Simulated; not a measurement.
## Molecular dynamics of Si$_{3}$NH$_{8}$Cl (part 1 of 2)

System: Si$_{3}$NH$_{8}$Cl.
Method: RKS revPBE/6-31G*.

The geometry comes from this level: PBE0-D4/def2-TZVP. Figures and captions count atoms from 1; the log counts them from 0 in places.

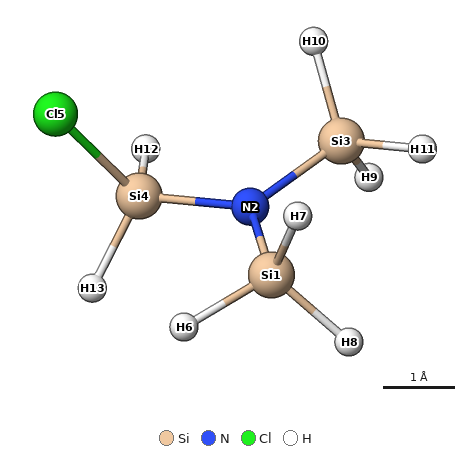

Figure 1. The starting structure (ball-and-stick view, seen at a tilt; atoms are numbered from 1 in the order of the input). Bond lengths as drawn: Cl–Si 2.06 Å, H–Si 1.48 to 1.49 Å and N–Si 1.72 to 1.74 Å.

Input
```yaml
crystal:
  periodic: [false, false, false]
  atoms:
    - {symbol: Si, position_ang: [-1.523001, -0.702796, 0.456488]}
    - {symbol: N, position_ang: [-0.003797, -0.043315, -0.086755]}
    - {symbol: Si, position_ang: [1.458318, -0.961346, 0.152682]}
    - {symbol: Si, position_ang: [0.082854, 1.546166, -0.726638]}
    - {symbol: Cl, position_ang: [-0.141117, 2.970224, 0.742817]}
    - {symbol: H, position_ang: [-2.591432, 0.244466, 0.047621]}
    - {symbol: H, position_ang: [-1.543160, -0.868656, 1.932210]}
    - {symbol: H, position_ang: [-1.758097, -2.029987, -0.169011]}
    - {symbol: H, position_ang: [2.026375, -1.419499, -1.141554]}
    - {symbol: H, position_ang: [2.479895, -0.145645, 0.857433]}
    - {symbol: H, position_ang: [1.102952, -2.146480, 0.976509]}
    - {symbol: H, position_ang: [1.427354, 1.732393, -1.320326]}
    - {symbol: H, position_ang: [-0.996746, 1.789674, -1.706776]}
basis:
  gaussian: {orbitals: "6-31G*"}
hamiltonian: {xc: {name: revPBE}}
md: {timestep: 0.5 fs, n_steps: 50, ensemble: nvt_langevin, temperature: 1000, initial_velocities: maxwell_boltzmann, friction: 0.01, seed: 41}
```

Run on 4 threads of Intel Xeon, 15 GiB of memory available, shared host.

Launched with:
```bash
dft run in.yaml --threads 4 --pin off --events-out ev --progress --plain --max-ram 10444MiB
```

What the program printed
```
Functional definition: revPBE
  name "revPBE"
  cite "Zhang & Yang, Phys. Rev. Lett. 80, 890 (1998) doi:10.1103/PhysRevLett.80.890"
  cite "Perdew, Burke & Ernzerhof, Phys. Rev. Lett. 77, 3865 (1996) doi:10.1103/PhysRevLett.77.3865"
  parameter kappa = 1.245
  parameter beta = 0.06672455060314922
  exchange = pbe_x(kappa = kappa, mu = beta*pi^2/3)
  correlation = pbe_c(beta = beta)
1381 factors; their error is unknown
mean field evaluation 1: about -37760.3661 eV, gradient 6.4e1 eV
mean field evaluation 2: about -37723.7588 eV, gradient 1.3e2 eV
mean field evaluation 4: about -37768.4912 eV, gradient 6.9e0 eV
mean field evaluation 8: about -37768.5205 eV, gradient 1.4e-1 eV
mean field evaluation 16: about -37768.5206 eV, gradient 5.1e-5 eV
mean field -37768.52055220 eV, -1387.9675298707 hartree, gradient 5.1e-5 eV, S^2 0.000000; 0 other end points of the search recorded, 0 dependent functions left out
the calculation of the forces begins
reference -37768.52060728 eV, -1387.9675318946 hartree; 37, 37 occupied and 70, 70 virtual orbitals, 1381 factors
md step     0: t =     0.00 fs  T =   923.1 K  F+E_penalty+E_count = -37768.52055220 eV  E_kin = 1.551120 eV  (26 SCF iters)
these checks for a lower state are left out or cut short: starts, cluster_reference, orbital_swaps, neighbouring_geometries, increment
1381 factors; their error is unknown
mean field -37768.47981499 eV, -1387.9660328058 hartree, gradient 1.3e-5 eV, S^2 0.000000; 0 other end points of the search recorded, 0 dependent functions left out
the calculation of the forces begins
reference -37768.47987002 eV, -1387.9660348282 hartree; 37, 37 occupied and 70, 70 virtual orbitals, 1381 factors
md step     1: t =     0.50 fs  T =   912.3 K  F+E_penalty+E_count = -37768.47981499 eV  E_kin = 1.533069 eV  (28 SCF iters)
[... from here on the SCF iterations and repeated set-up lines of each step are left out, up to the last step ...]
md step     2: t =     1.00 fs  T =   867.1 K  F+E_penalty+E_count = -37768.39727757 eV  E_kin = 1.457041 eV  (28 SCF iters)
md step     3: t =     1.50 fs  T =   774.2 K  F+E_penalty+E_count = -37768.28827768 eV  E_kin = 1.300997 eV  (28 SCF iters)
md step     4: t =     2.00 fs  T =   700.8 K  F+E_penalty+E_count = -37768.17111094 eV  E_kin = 1.177684 eV  (28 SCF iters)
md step     5: t =     2.50 fs  T =   707.2 K  F+E_penalty+E_count = -37768.06798767 eV  E_kin = 1.188311 eV  (28 SCF iters)
md step     6: t =     3.00 fs  T =   674.3 K  F+E_penalty+E_count = -37767.99370690 eV  E_kin = 1.133087 eV  (28 SCF iters)
md step     7: t =     3.50 fs  T =   645.5 K  F+E_penalty+E_count = -37767.95357001 eV  E_kin = 1.084663 eV  (28 SCF iters)
md step     8: t =     4.00 fs  T =   646.0 K  F+E_penalty+E_count = -37767.94577096 eV  E_kin = 1.085487 eV  (28 SCF iters)
md step     9: t =     4.50 fs  T =   722.0 K  F+E_penalty+E_count = -37767.96002823 eV  E_kin = 1.213314 eV  (28 SCF iters)
md step    10: t =     5.00 fs  T =   752.7 K  F+E_penalty+E_count = -37767.98636115 eV  E_kin = 1.264748 eV  (28 SCF iters)
md step    11: t =     5.50 fs  T =   760.2 K  F+E_penalty+E_count = -37768.00459046 eV  E_kin = 1.277474 eV  (28 SCF iters)
md step    12: t =     6.00 fs  T =   758.0 K  F+E_penalty+E_count = -37768.00295347 eV  E_kin = 1.273771 eV  (28 SCF iters)
md step    13: t =     6.50 fs  T =   720.2 K  F+E_penalty+E_count = -37767.98140284 eV  E_kin = 1.210263 eV  (28 SCF iters)
md step    14: t =     7.00 fs  T =   690.4 K  F+E_penalty+E_count = -37767.94379700 eV  E_kin = 1.160124 eV  (28 SCF iters)
md step    15: t =     7.50 fs  T =   690.3 K  F+E_penalty+E_count = -37767.89583723 eV  E_kin = 1.160001 eV  (28 SCF iters)
md step    16: t =     8.00 fs  T =   668.3 K  F+E_penalty+E_count = -37767.83511428 eV  E_kin = 1.122980 eV  (28 SCF iters)
md step    17: t =     8.50 fs  T =   618.3 K  F+E_penalty+E_count = -37767.76499191 eV  E_kin = 1.038926 eV  (28 SCF iters)
md step    18: t =     9.00 fs  T =   575.9 K  F+E_penalty+E_count = -37767.68973123 eV  E_kin = 0.967800 eV  (28 SCF iters)
md step    19: t =     9.50 fs  T =   516.5 K  F+E_penalty+E_count = -37767.61498571 eV  E_kin = 0.867960 eV  (28 SCF iters)
md step    20: t =    10.00 fs  T =   473.9 K  F+E_penalty+E_count = -37767.55116301 eV  E_kin = 0.796288 eV  (28 SCF iters)
md step    21: t =    10.50 fs  T =   433.0 K  F+E_penalty+E_count = -37767.50049459 eV  E_kin = 0.727542 eV  (29 SCF iters)
md step    22: t =    11.00 fs  T =   429.3 K  F+E_penalty+E_count = -37767.46406084 eV  E_kin = 0.721442 eV  (30 SCF iters)
md step    23: t =    11.50 fs  T =   442.0 K  F+E_penalty+E_count = -37767.45183917 eV  E_kin = 0.742711 eV  (30 SCF iters)
md step    24: t =    12.00 fs  T =   489.6 K  F+E_penalty+E_count = -37767.46759832 eV  E_kin = 0.822644 eV  (30 SCF iters)
md step    25: t =    12.50 fs  T =   536.0 K  F+E_penalty+E_count = -37767.51126542 eV  E_kin = 0.900707 eV  (30 SCF iters)
md step    26: t =    13.00 fs  T =   610.2 K  F+E_penalty+E_count = -37767.57970214 eV  E_kin = 1.025349 eV  (29 SCF iters)
md step    27: t =    13.50 fs  T =   671.7 K  F+E_penalty+E_count = -37767.66287288 eV  E_kin = 1.128753 eV  (29 SCF iters)
md step    28: t =    14.00 fs  T =   748.5 K  F+E_penalty+E_count = -37767.74771863 eV  E_kin = 1.257797 eV  (29 SCF iters)
md step    29: t =    14.50 fs  T =   781.0 K  F+E_penalty+E_count = -37767.82113105 eV  E_kin = 1.312338 eV  (28 SCF iters)
md step    30: t =    15.00 fs  T =   800.9 K  F+E_penalty+E_count = -37767.87283585 eV  E_kin = 1.345876 eV  (28 SCF iters)
md step    31: t =    15.50 fs  T =   813.4 K  F+E_penalty+E_count = -37767.89711423 eV  E_kin = 1.366765 eV  (28 SCF iters)
md step    32: t =    16.00 fs  T =   795.6 K  F+E_penalty+E_count = -37767.89241343 eV  E_kin = 1.336957 eV  (28 SCF iters)
md step    33: t =    16.50 fs  T =   787.1 K  F+E_penalty+E_count = -37767.85835116 eV  E_kin = 1.322663 eV  (28 SCF iters)
md step    34: t =    17.00 fs  T =   817.2 K  F+E_penalty+E_count = -37767.80305452 eV  E_kin = 1.373242 eV  (29 SCF iters)
md step    35: t =    17.50 fs  T =   749.3 K  F+E_penalty+E_count = -37767.74192036 eV  E_kin = 1.259116 eV  (29 SCF iters)
md step    36: t =    18.00 fs  T =   713.9 K  F+E_penalty+E_count = -37767.69110839 eV  E_kin = 1.199675 eV  (29 SCF iters)
md step    37: t =    18.50 fs  T =   749.0 K  F+E_penalty+E_count = -37767.66260636 eV  E_kin = 1.258623 eV  (29 SCF iters)
md step    38: t =    19.00 fs  T =   768.9 K  F+E_penalty+E_count = -37767.65895619 eV  E_kin = 1.292013 eV  (27 SCF iters)
md step    39: t =    19.50 fs  T =   786.2 K  F+E_penalty+E_count = -37767.67980260 eV  E_kin = 1.321132 eV  (29 SCF iters)
md step    40: t =    20.00 fs  T =   783.9 K  F+E_penalty+E_count = -37767.72201671 eV  E_kin = 1.317235 eV  (29 SCF iters)
md step    41: t =    20.50 fs  T =   796.6 K  F+E_penalty+E_count = -37767.77245602 eV  E_kin = 1.338656 eV  (30 SCF iters)
md step    42: t =    21.00 fs  T =   856.2 K  F+E_penalty+E_count = -37767.81932792 eV  E_kin = 1.438815 eV  (30 SCF iters)
md step    43: t =    21.50 fs  T =   934.4 K  F+E_penalty+E_count = -37767.85542820 eV  E_kin = 1.570085 eV  (30 SCF iters)
md step    44: t =    22.00 fs  T =   921.9 K  F+E_penalty+E_count = -37767.87681346 eV  E_kin = 1.549119 eV  (30 SCF iters)
md step    45: t =    22.50 fs  T =   949.4 K  F+E_penalty+E_count = -37767.87777706 eV  E_kin = 1.595318 eV  (30 SCF iters)
md step    46: t =    23.00 fs  T =   952.2 K  F+E_penalty+E_count = -37767.85523245 eV  E_kin = 1.600121 eV  (30 SCF iters)
md step    47: t =    23.50 fs  T =   939.4 K  F+E_penalty+E_count = -37767.81268524 eV  E_kin = 1.578534 eV  (30 SCF iters)
md step    48: t =    24.00 fs  T =   887.4 K  F+E_penalty+E_count = -37767.75580933 eV  E_kin = 1.491178 eV  (30 SCF iters)
md step    49: t =    24.50 fs  T =   879.1 K  F+E_penalty+E_count = -37767.68935543 eV  E_kin = 1.477220 eV  (31 SCF iters)
these checks for a lower state are left out or cut short: starts, cluster_reference, orbital_swaps, neighbouring_geometries, increment
1381 factors; their error is unknown
mean field -37767.61753904 eV, -1387.9343447491 hartree, gradient 6.5e-6 eV, S^2 0.000000; 0 other end points of the search recorded, 0 dependent functions left out
the calculation of the forces begins
reference -37767.61759440 eV, -1387.9343467835 hartree; 37, 37 occupied and 70, 70 virtual orbitals, 1381 factors
1381 factors; their error is unknown
mean field evaluation 416: about -37767.6175 eV, gradient 2.0e-3 eV
mean field -37767.61753904 eV, -1387.9343447491 hartree, gradient 7.9e-6 eV, S^2 0.000000; 1 other end points of the search recorded, 0 dependent functions left out
the calculation of the forces begins
reference -37767.61759440 eV, -1387.9343467835 hartree; 37, 37 occupied and 70, 70 virtual orbitals, 1381 factors
md step    50: t =    25.00 fs  T =   820.4 K  F+E_penalty+E_count = -37767.61753904 eV  E_kin = 1.378547 eV  (28 SCF iters)
```

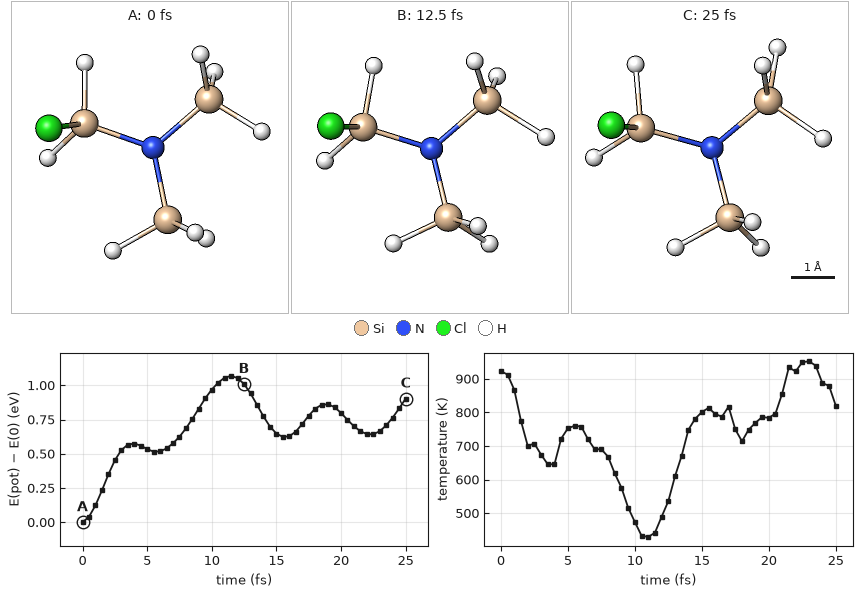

Figure 2. Frames of the molecular dynamics (ball-and-stick, seen on its broad side) above the curves, on which the letters mark them. The trajectory kept here has 51 frames over 25 fs. The temperature starts at 923 K, ranges from 429 to 952 K and averages 802 K over the second half. The potential energy ends 0.903 eV above its first value. After an unweighted best fit of the last frame on the first, the root-mean-square displacement is 0.29 Å, and H9 has moved furthest (0.56 Å).

```
Total energy: -37767.61759440 eV, -1387.9343467835 hartree
Atom 0 at    -1.397139    -0.730811     0.681477 Å, force    -0.798405    -0.264427    -1.078900 eV/Å
Atom 1 at    -0.030079    -0.213280    -0.325565 Å, force     0.377769     0.593251     0.716841 eV/Å
Atom 2 at     1.477548    -0.901992     0.337879 Å, force     1.919666    -0.572946     0.841401 eV/Å
Atom 3 at    -0.072027     1.512768    -0.757852 Å, force     0.911547     0.024872    -2.520275 eV/Å
Atom 4 at    -0.014923     2.977625     0.663380 Å, force    -0.330256     0.444607     1.018688 eV/Å
Atom 5 at    -2.456765     0.216107     0.349377 Å, force    -0.628286     0.672170    -0.074565 eV/Å
Atom 6 at    -1.182631    -0.625461     2.115512 Å, force     0.211366    -0.213941     0.834092 eV/Å
Atom 7 at    -1.960365    -2.014857     0.160046 Å, force     0.261657    -0.313669     0.324131 eV/Å
Atom 8 at     2.623126    -1.223470    -0.734646 Å, force    -1.387853    -0.179177     0.669565 eV/Å
Atom 9 at     2.362353    -0.024742     1.251099 Å, force    -0.700642     0.070610    -0.327657 eV/Å
Atom 10 at     1.086851    -2.030753     1.453038 Å, force     0.261755     0.797406    -1.586362 eV/Å
Atom 11 at     1.265894     1.821239    -1.460931 Å, force    -0.550372    -0.447328     0.214250 eV/Å
Atom 12 at    -1.167554     1.926832    -1.799734 Å, force     0.452055    -0.611427     0.968791 eV/Å
Dipole moment:    -0.100470    -0.312156    -0.005609 e Å
```

Trajectory as extended XYZ (Å, eV, eV/Å), 16 of the 51 frames kept, from step=0 to step=50
```
13
Properties=species:S:1:pos:R:3:forces:R:3 step=0 time_fs=0.0 energy=-37768.52055 temperature=923.1
Si   -1.5230   -0.7028    0.4565   -0.4678  -0.2038   0.1507
N    -0.0038   -0.0433   -0.0868   -0.0277  -0.0573  -0.0872
Si    1.4583   -0.9613    0.1527    0.4459  -0.2827   0.0779
Si    0.0829    1.5462   -0.7266    0.0779   0.2698  -0.4348
Cl   -0.1411    2.9702    0.7428   -0.0605   0.5608   0.4761
H    -2.5914    0.2445    0.0476   -0.2214   0.1313  -0.0562
H    -1.5432   -0.8687    1.9322   -0.0511  -0.0479   0.2861
H    -1.7581   -2.0300   -0.1690   -0.0855  -0.2579  -0.1049
H     2.0264   -1.4195   -1.1416    0.1436  -0.1154  -0.2318
H     2.4799   -0.1456    0.8574    0.2235   0.1122   0.1361
H     1.1030   -2.1465    0.9765   -0.0110  -0.2199   0.1431
H     1.4274    1.7324   -1.3203    0.2374   0.0498  -0.1397
H    -0.9967    1.7897   -1.7068   -0.2032   0.0609  -0.2155
13
Properties=species:S:1:pos:R:3:forces:R:3 step=3 time_fs=1.5 energy=-37768.28828 temperature=774.2
Si   -1.5109   -0.7052    0.4623   -1.1022   0.4298   0.6965
N    -0.0030   -0.0491   -0.1012   -0.3276  -0.0226   0.0120
Si    1.4556   -0.9541    0.1656    0.3434   1.0218  -0.2675
Si    0.0661    1.5435   -0.7279    1.2361   0.0275  -0.0873
Cl   -0.1359    2.9698    0.7295   -0.1348   0.6780   0.5918
H    -2.6065    0.3124    0.0485    0.4588  -0.6269   0.2537
H    -1.4965   -0.8998    1.9772   -0.1021   0.1375  -0.3823
H    -1.7560   -2.0453   -0.1145   -0.1509  -0.3115  -0.2552
H     1.9534   -1.4337   -1.0947    0.6626  -0.3475  -1.0996
H     2.4465   -0.1146    0.8547    0.4704   0.2008   0.2564
H     1.1161   -2.0977    0.9159   -0.4079  -1.5148   1.1967
H     1.4504    1.7073   -1.2857   -0.1141   0.0762  -0.1074
H    -0.9744    1.7607   -1.6924   -0.8316   0.2517  -0.8079
13
Properties=species:S:1:pos:R:3:forces:R:3 step=7 time_fs=3.5 energy=-37767.95357 temperature=645.5
Si   -1.4959   -0.7068    0.4698   -1.4505   0.8778   1.4555
N    -0.0061   -0.0564   -0.1224   -0.4582  -0.1218   0.1622
Si    1.4542   -0.9426    0.1800    0.3921   1.4951  -0.5438
Si    0.0461    1.5357   -0.7300    1.8553  -0.0202  -0.1167
Cl   -0.1256    2.9675    0.7107   -0.2172   0.8238   0.7412
H    -2.6035    0.3838    0.0575    0.8224  -1.1880   0.4409
H    -1.4365   -0.9318    2.0364   -0.1858   0.3489  -1.0715
H    -1.7363   -2.0590   -0.0483   -0.2715  -0.4638  -0.4390
H     1.8858   -1.4669   -1.0763    0.8995  -0.3626  -1.2960
H     2.4194   -0.0607    0.8566    0.5013   0.0875   0.2150
H     1.1101   -2.0809    0.8931   -0.5356  -1.9581   1.6581
H     1.4640    1.6722   -1.2420   -0.3294   0.1388  -0.1812
H    -0.9808    1.7330   -1.6939   -1.0224   0.3424  -1.0247
```

The run behind this (13 atoms in its input) needed 48 s of wall time on 4 threads of Intel Xeon Platinum 8488C. The machine was shared, so the time is rough. The program was a development build.
